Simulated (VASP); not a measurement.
# How strain moves the gap of TiO2 (Anatase), part 3 of 4

Aim: follow the gap and pressure of TiO2 (Anatase) through compression, expansion and shear. All runs use PBE. Left out of this account: 1 further run (self-consistent run: a reference on another mesh). The start is a cell from a database of measured crystal structures.

VASP 6.6.1; PBE; plane waves and PAW (Ti_sv, O).

So far, least gap on mesh and path (eV): step 2 (bands, cell as listed) 2.10; step 3 (cell volume +4.0 %) 2.01; step 4 (cell volume +8.0 %) 1.92.

## (5) Bands, sheared, principal strains -2.8, -0.7, +3.6 %

The cell is sheared at fixed volume, which lowers its symmetry.

File INCAR:

```
SYSTEM = TiO2
PREC = Accurate
ENCUT = 520
EDIFF = 1E-06
NELM = 100
ISMEAR = -1
SIGMA = 0.05
LREAL = .FALSE.
ALGO = Normal
GGA = PE
NBANDS = 40
LASPH = .TRUE.
LORBIT = 11
LWAVE = .FALSE.
LCHARG = .FALSE.
KPAR = 4
```

File POSCAR:

```
TiO2
1.0
   -3.8452990000     -0.0574460000     -0.0961500000
    0.0574460000      3.7428840000     -0.0078570000
    1.7730520000     -1.8328420000     -4.6855220000
Ti O
2 4
Direct
    0.0000000000      0.0000000000      0.0000000000
    0.7500000000      0.2500000000      0.5000000000
    0.7919000000      0.7919000000      0.5838000000
    0.5419000000      0.0419000000      0.0838000000
    0.9581000000      0.4581000000      0.9162000000
    0.2081000000      0.2081000000      0.4162000000
```

File KPOINTS:

```
Automatic mesh
0
Gamma
7 7 7
0 0 0
```

File KPOINTS_OPT:

```
Line mode
16
Line-mode
Reciprocal
  0.00000000  -0.50000000   0.00000000 X
  0.00000000   0.00000000   0.00000000 GAMMA

  0.00000000   0.00000000   0.00000000 GAMMA
  0.50000000   0.00000000   0.00000000 Y

  0.50000000  -0.50000000   0.00000000 L
  0.00000000   0.00000000   0.00000000 GAMMA

  0.00000000   0.00000000   0.00000000 GAMMA
 -0.50000000   0.00000000   0.50000000 Z

 -0.50000000  -0.50000000   0.50000000 N
  0.00000000   0.00000000   0.00000000 GAMMA

  0.00000000   0.00000000   0.00000000 GAMMA
  0.00000000   0.00000000   0.50000000 M

  0.00000000  -0.50000000   0.50000000 R
  0.00000000   0.00000000   0.00000000 GAMMA
```

The projector-augmented-wave data sets are Ti_sv and O (PBE family, release 64).

Run with:

```bash
$ mpirun -np 4 vasp_std
```

What it wrote:

```text
[... set-up lines as in an earlier step ...]
 entering main loop
       N       E                     dE             d eps       ncg     rms          rms(c)
DAV:   1     0.635432426617E+03    0.63543E+03   -0.23004E+04 13768   0.139E+03
DAV:   2     0.161245359443E+02   -0.61931E+03   -0.56048E+03 14304   0.438E+02
DAV:   3    -0.660185577185E+02   -0.82143E+02   -0.80473E+02 18160   0.160E+02
DAV:   4    -0.707687538541E+02   -0.47502E+01   -0.47294E+01 20120   0.341E+01
DAV:   5    -0.709210004516E+02   -0.15225E+00   -0.15224E+00 17296   0.469E+00    0.322E+01
DAV:   6    -0.543883687554E+02    0.16533E+02   -0.40602E+01 18008   0.735E+01    0.116E+01
DAV:   7    -0.539375334724E+02    0.45084E+00   -0.77876E+00 15872   0.273E+01    0.101E+01
DAV:   8    -0.538670484315E+02    0.70485E-01   -0.42953E-01 16440   0.419E+00    0.805E+00
DAV:   9    -0.539156641264E+02   -0.48616E-01   -0.66658E-01 20808   0.113E+01    0.396E+00
DAV:  10    -0.537589856112E+02    0.15668E+00   -0.18606E-01 16704   0.421E+00    0.170E+00
DAV:  11    -0.537276427356E+02    0.31343E-01   -0.54801E-02 19160   0.212E+00    0.708E-01
DAV:  12    -0.537236008503E+02    0.40419E-02   -0.78740E-03 20080   0.727E-01    0.377E-01
DAV:  13    -0.537235379192E+02    0.62931E-04   -0.75445E-04 19200   0.214E-01    0.255E-01
DAV:  14    -0.537234214646E+02    0.11645E-03   -0.17417E-04 18512   0.102E-01    0.143E-01
DAV:  15    -0.537232391996E+02    0.18226E-03   -0.43111E-04 16112   0.116E-01    0.180E-02
DAV:  16    -0.537232413575E+02   -0.21579E-05   -0.25835E-05 17496   0.294E-02    0.162E-02
DAV:  17    -0.537232388133E+02    0.25442E-05   -0.26863E-06 15528   0.204E-02    0.240E-03
DAV:  18    -0.537232388286E+02   -0.15282E-07   -0.82476E-07 10352   0.646E-03
   1 F= -.53723239E+02 E0= -.53723239E+02  d E =-.117371E-09
 Start KPOINTS_OPT (optional k-point list driver)
k-point batch [1-112\112]
       N       E                     dE             ncg
DAV:   1     0.676339203959E+04   -0.82208E+05     8960
DAV:   2    -0.566519791269E+05   -0.63415E+05     9400
DAV:   3    -0.647391340257E+05   -0.80872E+04    11728
DAV:   4    -0.653126183806E+05   -0.57348E+03    13312
DAV:   5    -0.653328550492E+05   -0.20237E+02    10624
DAV:   6    -0.653334718333E+05   -0.61678E+00    12216
DAV:   7    -0.653334804464E+05   -0.86131E-02    10856
DAV:   8    -0.653334806302E+05   -0.18378E-03    10136
DAV:   9    -0.653334806326E+05   -0.23536E-05     6536
DAV:  10    -0.653334806329E+05   -0.35376E-06     6912
```

Elapsed: 4.5 min, on 4 MPI ranks of AMD EPYC 7R43, shared host; peak memory 2.4 GiB.

OUTCAR, selected parts (step 5):

```text
   k-points           NKPTS =    172   k-points in BZ     NKDIM =    172   number of bands    NBANDS=     40

   ENCUT  =  520.0 eV  38.22 Ry    6.18 a.u.   7.15  6.96  9.92*2*pi/ulx,y,z

   NELECT =      48.0000    total number of electrons

 E-fermi :   4.4255

 k-point     1 :       0.0000    0.0000    0.0000
  band No.  band energies     occupation
    ...
     20       2.5640      2.00000
     21       2.5754      2.00000
     22       2.7729      2.00000
     23       2.8904      2.00000
     24       3.0888      2.00000
     25       5.4952      0.00000
     26       6.2472      0.00000
     27       7.2663      0.00000
     28       7.3322      0.00000
     29       7.4536      0.00000
    ...

  Total       -0.2576898      4.6499615      3.4392005     -0.7460364      0.1567446     -2.1027371
  in kB       -6.0603716    109.3581887     80.8834089    -17.5453479      3.6863332    -49.4523492
  external PRESSURE =      61.3937420 kB  Pullay stress =       0.0000000 kB

 POSITION                                       TOTAL-FORCE (eV/Angst)
 -----------------------------------------------------------------------------------
      0.00000      0.00000      0.00000        -0.153347     -0.025310     -0.623957
     -1.98309     -0.02378     -2.41684         0.153347      0.025310      0.623957
     -1.96449      1.84849     -2.81777         0.080872      0.004302      0.205949
     -1.93278     -0.02790     -0.44508        -0.439307     -0.032158      0.182603
     -2.03339     -0.01967     -4.38860        -0.080872     -0.004302     -0.205949
     -0.05031      0.00411     -1.97176         0.439307      0.032158     -0.182603
 -----------------------------------------------------------------------------------
    total drift:                                0.000000     -0.000000     -0.000000

  FREE ENERGIE OF THE ION-ELECTRON SYSTEM (eV)
  ---------------------------------------------------
  free  energy   TOTEN  =       -53.7232388286 eV

  energy  without entropy=      -53.7232388285  energy(sigma->0) =      -53.72323883

[... 15 further parts left out ...]
```

The path and its labels are those of the sheared lattice, so a letter need not mean the same point as in the unstrained cell.

This step gave:

* SCF cycles: 18
* irreducible k-points: 172
* symmetry operations: 2
* free energy (TOTEN): -53.7232 eV
* Fermi energy: 4.426 eV
* pressure: 6.139 GPa
* least gap on mesh and path: 2.064 eV
* least direct gap on mesh and path: 2.358 eV
* valence top at k: -0.4286, 0.4286, 0
* least direct gap at k: 0, 0, 0.2333

The electronic bands at the labelled points (eV, zero at the valence-band top; v1 is the highest filled band, c1 the lowest empty one):

```csv
point,v4,v3,v2,v1,c1,c2,c3,c4
X,-1.96,-0.88,-0.84,-0.53,3.17,3.45,3.56,3.66
Γ,-0.86,-0.66,-0.54,-0.34,2.06,2.82,3.84,3.90
Y,-1.81,-1.08,-0.94,-0.70,3.18,3.44,3.55,3.65
jump to L,-2.07,-2.01,-0.11,-0.03,3.18,3.36,3.79,3.82
Γ,-0.86,-0.66,-0.54,-0.34,2.06,2.82,3.84,3.90
Z,-1.77,-1.05,-0.92,-0.65,3.19,3.34,3.51,3.74
jump to N,-2.07,-2.02,-0.09,-0.03,3.22,3.41,3.79,3.80
Γ,-0.86,-0.66,-0.54,-0.34,2.06,2.82,3.84,3.90
M,-1.27,-1.11,-0.18,-0.11,2.43,2.43,3.67,3.79
jump to R,-1.98,-0.88,-0.80,-0.56,3.15,3.45,3.55,3.68
Γ,-0.86,-0.66,-0.54,-0.34,2.06,2.82,3.84,3.90
```

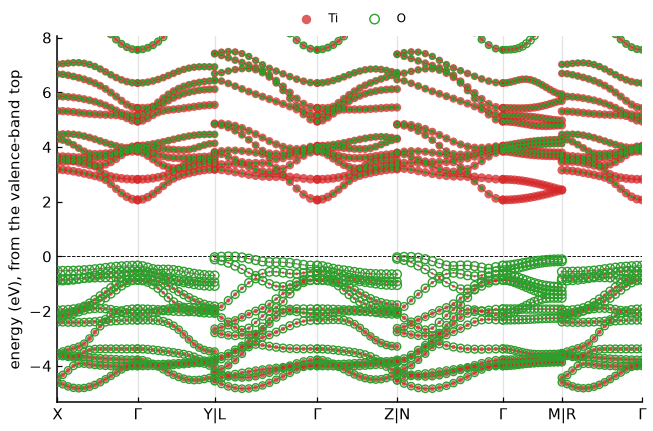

Electronic bands along the path; dots are coloured as in the legend, and their area grows with the weight.

Force by atom:

```csv
atom,x (eV/Å),y (eV/Å),z (eV/Å),size
Ti1,-0.153,-0.025,-0.624,0.643
Ti2,0.153,0.025,0.624,0.643
O3,0.081,0.004,0.206,0.221
O4,-0.439,-0.032,0.183,0.477
O5,-0.081,-0.004,-0.206,0.221
O6,0.439,0.032,-0.183,0.477
```

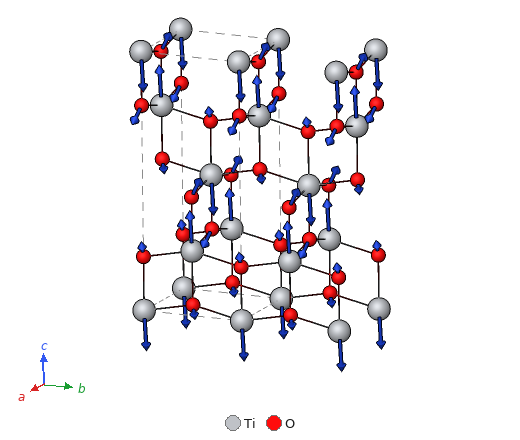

Force as arrows, the longest 0.643 eV/Å. 1×2×1 conventional cells are drawn. Some periodic images of atoms are drawn too.

The gap is 2.06 eV, indirect. That is -0.03 eV from the cell as listed. The pressure is 6.14 GPa, and the symmetry operations fall from 16 to 2.

## (6) Bands, volume times 0.96

The cell is compressed evenly, with fractional positions held.

INCAR is that of step 5.

POSCAR, as its differences from that of step 5:

```diff
@@ -2,5 +2,5 @@
 1.0
-   -3.8452990000     -0.0574460000     -0.0961500000
-    0.0574460000      3.7428840000     -0.0078570000
-    1.7730520000     -1.8328420000     -4.6855220000
+   -3.7330558927      0.0000000000      0.0000000000
+    0.0000000000      3.7330558927      0.0000000000
+    1.8665279463     -1.8665279463     -4.6930042805
 Ti O
```

KPOINTS is that of step 5.

File KPOINTS_OPT:

```
Line mode
16
Line-mode
Reciprocal
  0.00000000   0.00000000   0.00000000 GAMMA
  0.50000000   0.50000000  -0.50000000 X

  0.50000000   0.50000000  -0.50000000 X
  0.57909283   0.42090717  -0.50000000 Y

  0.57909283   0.42090717  -0.50000000 Y
  0.57909283   0.00000000  -0.28954641 S

  0.57909283   0.00000000  -0.28954641 S
  0.00000000   0.00000000   0.00000000 GAMMA

  0.00000000   0.00000000   0.00000000 GAMMA
  0.00000000   0.00000000   0.50000000 Z

  0.00000000   0.00000000   0.50000000 Z
  0.42090717   0.00000000   0.28954641 S1

  0.42090717   0.00000000   0.28954641 S1
  0.50000000   0.00000000   0.00000000 N

  0.50000000   0.00000000   0.00000000 N
  0.50000000   0.50000000  -0.25000000 P

  0.50000000   0.50000000  -0.25000000 P
  0.42090717   0.42090717   0.07909283 Y1

  0.42090717   0.42090717   0.07909283 Y1
  0.00000000   0.00000000   0.50000000 Z

  0.50000000   0.50000000  -0.50000000 X
  0.50000000   0.50000000  -0.25000000 P
```

Run with:

```bash
$ mpirun -np 4 vasp_std
```

What it wrote:

```text
[... set-up lines as in an earlier step ...]
 entering main loop
       N       E                     dE             d eps       ncg     rms          rms(c)
DAV:   1     0.638133233962E+03    0.63813E+03   -0.23026E+04  3200   0.141E+03
DAV:   2     0.167309781341E+02   -0.62140E+03   -0.56108E+03  3320   0.443E+02
DAV:   3    -0.654030850256E+02   -0.82134E+02   -0.80459E+02  4120   0.161E+02
DAV:   4    -0.703056398800E+02   -0.49026E+01   -0.48823E+01  4808   0.344E+01
DAV:   5    -0.704553571895E+02   -0.14972E+00   -0.14971E+00  3952   0.469E+00    0.339E+01
DAV:   6    -0.540607199268E+02    0.16395E+02   -0.39453E+01  4248   0.746E+01    0.110E+01
DAV:   7    -0.537690986697E+02    0.29162E+00   -0.72926E+00  3664   0.257E+01    0.106E+01
DAV:   8    -0.536799419519E+02    0.89157E-01   -0.36305E-01  3904   0.455E+00    0.764E+00
DAV:   9    -0.537390732965E+02   -0.59131E-01   -0.47598E-01  4992   0.916E+00    0.301E+00
DAV:  10    -0.536581829921E+02    0.80890E-01   -0.12625E-01  3888   0.376E+00    0.156E+00
DAV:  11    -0.536382310895E+02    0.19952E-01   -0.26833E-02  4680   0.219E+00    0.553E-01
DAV:  12    -0.536381713748E+02    0.59715E-04   -0.43632E-03  3704   0.443E-01    0.321E-01
DAV:  13    -0.536378589292E+02    0.31245E-03   -0.81793E-04  3824   0.186E-01    0.640E-02
DAV:  14    -0.536378212610E+02    0.37668E-04   -0.17125E-04  4512   0.838E-02    0.365E-02
DAV:  15    -0.536378172203E+02    0.40407E-05   -0.22098E-05  4064   0.326E-02    0.166E-02
DAV:  16    -0.536378137745E+02    0.34458E-05   -0.58231E-06  4424   0.343E-02    0.307E-03
DAV:  17    -0.536378138342E+02   -0.59707E-07   -0.79885E-07  2456   0.732E-03
   1 F= -.53637814E+02 E0= -.53637814E+02  d E =-.541524E-10
 Start KPOINTS_OPT (optional k-point list driver)
k-point batch [1-40\176]
       N       E                     dE             ncg
DAV:   1     0.107244986939E+04   -0.57475E+05     3200
DAV:   2    -0.220195398739E+05   -0.23092E+05     3272
DAV:   3    -0.249962695808E+05   -0.29767E+04     4264
DAV:   4    -0.252163387286E+05   -0.22007E+03     4760
DAV:   5    -0.252232749702E+05   -0.69362E+01     3912
DAV:   6    -0.252233906732E+05   -0.11570E+00     4288
DAV:   7    -0.252233924115E+05   -0.17383E-02     3912
DAV:   8    -0.252233924435E+05   -0.32037E-04     3544
DAV:   9    -0.252233924440E+05   -0.42459E-06     2384
[...]
k-point batch [161-176\176]
       N       E                     dE             ncg
DAV:   1     0.355918065968E+05   -0.29057E+05     1280
DAV:   2     0.263440202547E+05   -0.92478E+04     1296
DAV:   3     0.251440904342E+05   -0.11999E+04     1752
DAV:   4     0.250594388402E+05   -0.84652E+02     1808
DAV:   5     0.250571046441E+05   -0.23342E+01     1632
DAV:   6     0.250570831729E+05   -0.21471E-01     1704
DAV:   7     0.250570828534E+05   -0.31951E-03     1624
DAV:   8     0.250570828479E+05   -0.54714E-05     1336
DAV:   9     0.250570828477E+05   -0.23236E-06      976
```

Wall time 2.9 min (4 MPI ranks); peak memory 1 GiB; 10 min of CPU time.

From OUTCAR (step 6):

```text
   ENCUT  =  520.0 eV  38.22 Ry    6.18 a.u.   6.94  6.94 10.01*2*pi/ulx,y,z

   NELECT =      48.0000    total number of electrons

 E-fermi :   5.0048

 k-point     1 :       0.0000    0.0000    0.0000
  band No.  band energies     occupation
    ...
     20       3.0029      2.00000
     21       3.0549      2.00000
     22       3.0549      2.00000
     23       3.2686      2.00000
     24       3.2686      2.00000
     25       5.9695      0.00000
     26       6.7727      0.00000
     27       7.9953      0.00000
     28       7.9953      0.00000
     29       8.0088      0.00000
    ...

  Total        6.2911961      6.2911961      7.1232378      0.0000000     -0.0000000      0.0000000
  in kB      154.1217279    154.1217279    174.5050874      0.0000000     -0.0000000      0.0000000
  external PRESSURE =     160.9161811 kB  Pullay stress =       0.0000000 kB

 POSITION                                       TOTAL-FORCE (eV/Angst)
 -----------------------------------------------------------------------------------
      0.00000      0.00000      0.00000        -0.000000     -0.000000      0.000000
     -1.86653      0.00000     -2.34650         0.000000      0.000000      0.000000
     -1.86653      1.86653     -2.73978         0.000000     -0.000000      0.385946
     -1.86653      0.00000     -0.39327         0.000000     -0.000000      0.385946
     -1.86653      0.00000     -4.29973        -0.000000      0.000000     -0.385946
     -0.00000      0.00000     -1.95323        -0.000000      0.000000     -0.385946
 -----------------------------------------------------------------------------------
    total drift:                               -0.000000      0.000000     -0.000000

  FREE ENERGIE OF THE ION-ELECTRON SYSTEM (eV)
  ---------------------------------------------------
  free  energy   TOTEN  =       -53.6378138342 eV

  energy  without entropy=      -53.6378138342  energy(sigma->0) =      -53.63781383

[... 3 parts as in an earlier step ...]

[... 13 further parts left out ...]
```

Numbers from this step:

```yaml
scf_cycles: 17
irreducible_k_points: 40
symmetry_operations: 16
free_energy_toten: -53.6378 eV
fermi_energy: 5.005 eV
pressure: 16.09 GPa
least_gap_on_mesh_and_path: 2.184 eV
least_direct_gap_on_mesh_and_path: 2.529 eV
valence_top_at_k: 0.4333, 0.4333, -0.4333
least_direct_gap_at_k: 0, 0, 0.2667
```

The electronic bands at the labelled points (eV, zero at the valence-band top; v1 is the highest filled band, c1 the lowest empty one):

```csv
point,v4,v3,v2,v1,c1,c2,c3,c4
Γ,-0.73,-0.73,-0.52,-0.52,2.18,2.99,4.21,4.21
X,-2.15,-2.15,-0.05,-0.05,3.52,3.52,4.03,4.03
Y,-1.98,-1.98,-0.09,-0.09,3.49,3.49,3.97,3.97
S,-1.22,-0.97,-0.97,-0.77,3.37,3.66,3.76,3.82
Γ,-0.73,-0.73,-0.52,-0.52,2.18,2.99,4.21,4.21
Z,-1.27,-1.27,-0.11,-0.11,2.57,2.57,3.98,3.98
S1,-1.22,-0.97,-0.97,-0.77,3.37,3.66,3.76,3.82
N,-2.05,-1.03,-0.79,-0.65,3.40,3.74,3.75,3.86
P,-1.64,-1.64,-0.27,-0.27,3.77,3.77,3.80,3.80
Y1,-1.98,-1.98,-0.09,-0.09,3.49,3.49,3.97,3.97
Z,-1.27,-1.27,-0.11,-0.11,2.57,2.57,3.98,3.98
jump to X,-2.15,-2.15,-0.05,-0.05,3.52,3.52,4.03,4.03
P,-1.64,-1.64,-0.27,-0.27,3.77,3.77,3.80,3.80
```

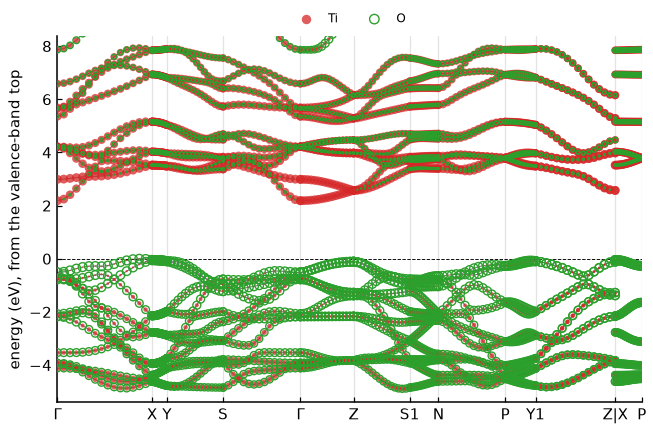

Electronic bands along the path; dots are coloured as in the legend, and their area grows with the weight.

Force by atom:

```csv
atom,x (eV/Å),y (eV/Å),z (eV/Å),size
Ti1,0.000,0.000,0.000,0.000
Ti2,0.000,0.000,0.000,0.000
O3,0.000,0.000,0.386,0.386
O4,0.000,0.000,0.386,0.386
O5,0.000,0.000,-0.386,0.386
O6,0.000,0.000,-0.386,0.386
```

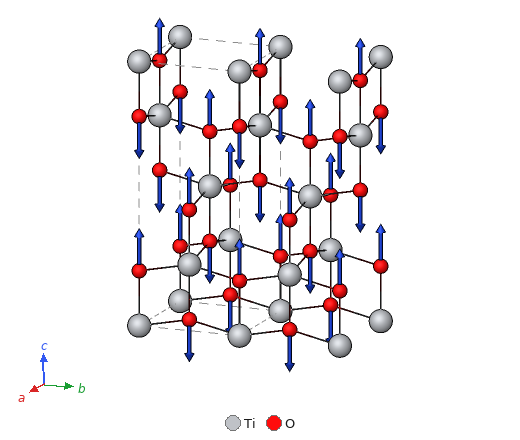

Force as arrows, the longest 0.386 eV/Å. 1×2×1 conventional cells are drawn. Some periodic images of atoms are drawn too.

The gap is 2.18 eV, indirect. That is +0.09 eV from the cell as listed. The pressure is 16.09 GPa.

(Continued in part 4 of 4.)

[Lines on the potential files, build, host, timing and source positions are cut from VASP's logs without a mark.]

[Logs are printed without paths, hosts, clocks, repeated set-up lines and the standing remarks that a program may print on its own settings, such as how far it seeks lower states.]

[Hosts, paths, dates, database ids (printed as entryN), source tags and the programs' standing remarks are cut or masked in the printed files.]

[A measured line is paired with the nearest computed mode of its activity, which favours agreement.]

[In band tables of VASP the shares of atoms and orbitals are scaled to a sum of 1 inside the atoms' spheres.]
